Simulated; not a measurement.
**Single-point calculation of CH6BGaOSeSi (charge −1)**

System: CH6BGaOSeSi, charge −1, multiplicity 10.
Method: UKS B2GP-PLYP/x2c-TZVPPall.

Some settings of this run were made unusual or wrong on purpose. The geometry comes from this level: PBE0-D4/def2-TZVP. Figures and captions count atoms from 1; the log counts them from 0 in places.

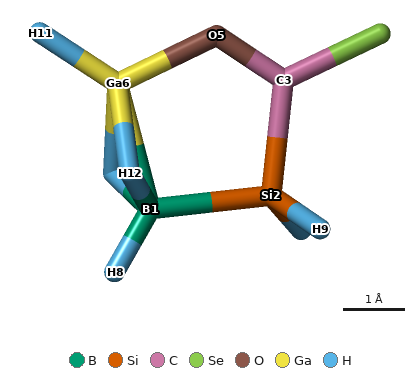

Figure 1. The structure as given in the input (stick view, seen at a tilt; atoms are numbered from 1 in the order of the input). Sticks mark near contacts.

**The input**
```yaml
crystal:
  periodic: [false, false, false]
  atoms:
    - {symbol: B, position_ang: [0.258023, -1.226227, 0.537088]}
    - {symbol: Si, position_ang: [1.294685, 0.473158, 0.217843]}
    - {symbol: C, position_ang: [-0.009370, 1.607270, -0.603326]}
    - {symbol: Se, position_ang: [0.383261, 3.263190, -1.102098]}
    - {symbol: O, position_ang: [-1.225051, 1.100611, -0.784737]}
    - {symbol: Ga, position_ang: [-1.618898, -0.602950, -0.268423]}
    - {symbol: H, position_ang: [-0.190341, -1.651484, -0.592587]}
    - {symbol: H, position_ang: [0.678729, -2.224757, 1.038117]}
    - {symbol: H, position_ang: [1.772666, 1.114274, 1.469186]}
    - {symbol: H, position_ang: [2.437662, 0.298203, -0.714034]}
    - {symbol: H, position_ang: [-3.021268, -1.197939, -0.473389]}
    - {symbol: H, position_ang: [-0.760098, -0.953349, 1.276358]}
basis:
  gaussian: {orbitals: x2c-TZVPPall}
total_charge: -1
magnetization: {spin_polarized: true, initial_magnetization: 9}
hamiltonian: {xc: {name: B2GP-PLYP}}
accuracy: high
scf: {lower_state_search: off}
output: {forces: true}
```

Run on 2 CPU threads, shared host.

Launched with:
```bash
dft run in.yaml --threads 2 --pin off --events-out ev --progress --plain --max-ram 32768MiB --backend cuda --devices 0, --max-vram 18GiB
```

**Output**
```
Functional definition: B2GP-PLYP
  name "B2GP-PLYP"
  cite "Karton, Tarnopolsky, Lamère, Schatz & Martin, J. Phys. Chem. A 112, 12868 (2008) doi:10.1021/jp801805p"
  cite "Becke, Phys. Rev. A 38, 3098 (1988) doi:10.1103/PhysRevA.38.3098"
  cite "Lee, Yang & Parr, Phys. Rev. B 37, 785 (1988) doi:10.1103/PhysRevB.37.785"
  parameter a = 0.65
  parameter c = 0.36
  exchange = (1 - a)*b88_x + a*exact_x
  correlation = (1 - c)*lyp_c + c*(mp2_os + mp2_ss)
these checks for a lower state are left out or cut short: starts, cluster_reference, orbital_swaps, neighbouring_geometries, increment
5387 factors; integrals over basis functions are off by at most 2.1e-8 eV
mean field evaluation 1: about -130689.5033 eV, gradient 3.2e1 eV
mean field evaluation 2: about -130689.9170 eV, gradient 3.2e1 eV
mean field evaluation 4: about -130697.3816 eV, gradient 1.4e1 eV
mean field evaluation 8: about -130699.7717 eV, gradient 1.4e0 eV
mean field evaluation 16: about -130699.9841 eV, gradient 2.1e-1 eV
mean field evaluation 32: about -130699.9926 eV, gradient 6.4e-3 eV
mean field evaluation 64: about -130699.9926 eV, gradient 5.8e-7 eV
mean field -130699.99255576 eV, -4803.1361347874 hartree, gradient 6.6e-8 eV, S^2 24.786015; 0 other end points of the search recorded, 0 dependent functions left out
26 core orbitals not correlated: weight in the atoms' cores, before any rotation towards them, 1.000 or more for the frozen orbitals, at most 0.000 for the correlated occupied ones
reference -130699.99257737 eV, -4803.1361355815 hartree; 31, 22 occupied and 258, 267 virtual orbitals, 5387 factors
second order -35.42841306 eV of doubles, -0.00000000 eV of singles
the calculation of the forces begins
Total energy: -130712.74680607 eV, -4803.6048448411 hartree
Relativity: scalar
Atom 0 at     0.258023    -1.226227     0.537088 Å, force    -1.382140    -4.391347     1.219966 eV/Å
Atom 1 at     1.294685     0.473158     0.217843 Å, force     3.040809     0.682730     0.670760 eV/Å
Atom 2 at    -0.009370     1.607270    -0.603326 Å, force    -5.041204    -9.392776     1.971245 eV/Å
Atom 3 at     0.383261     3.263190    -1.102098 Å, force     2.161555     9.779999    -2.993732 eV/Å
Atom 4 at    -1.225051     1.100611    -0.784737 Å, force     2.931248     5.481261    -1.154101 eV/Å
Atom 5 at    -1.618898    -0.602950    -0.268423 Å, force    -2.806441    -2.314932     0.008355 eV/Å
Atom 6 at    -0.190341    -1.651484    -0.592587 Å, force     0.859746     0.560762     0.170572 eV/Å
Atom 7 at     0.678729    -2.224757     1.038117 Å, force     0.966018     0.159476     0.234762 eV/Å
Atom 8 at     1.772666     1.114274     1.469186 Å, force    -0.372020     0.058615     0.092397 eV/Å
Atom 9 at     2.437662     0.298203    -0.714034 Å, force    -0.259563    -0.079383    -0.276728 eV/Å
Atom 10 at    -3.021268    -1.197939    -0.473389 Å, force    -1.015988    -1.034073     0.076797 eV/Å
Atom 11 at    -0.760098    -0.953349     1.276358 Å, force     0.917981     0.489670    -0.020295 eV/Å
Dipole moment:     0.284733     1.037725    -0.300687 e Å
Checks for a lower state left out: starts, cluster_reference, orbital_swaps, neighbouring_geometries, increment
```

**Outcome**

| quantity | value |
| --- | --- |
| outcome | converged |
| total energy | −130712.7468 eV |
| mean-field energy | −130699.9926 eV |
| ⟨S²⟩ | 24.786 |
| SCF solution under orbital rotations | stable |
| largest force (length of the vector) | 10.841 eV/Å |
| wall time | 51 s (CPU time 60 s) |
| peak memory | 4.9 GiB |

A setting was made wrong on purpose: spin. The run converged all the same; its numbers are those of the faulty input and shouldn't be used.

Hardware used: one NVIDIA H100 GPU, with 2 threads of AMD EPYC 7R13. The machine and GPU were shared, and the program was a development build.
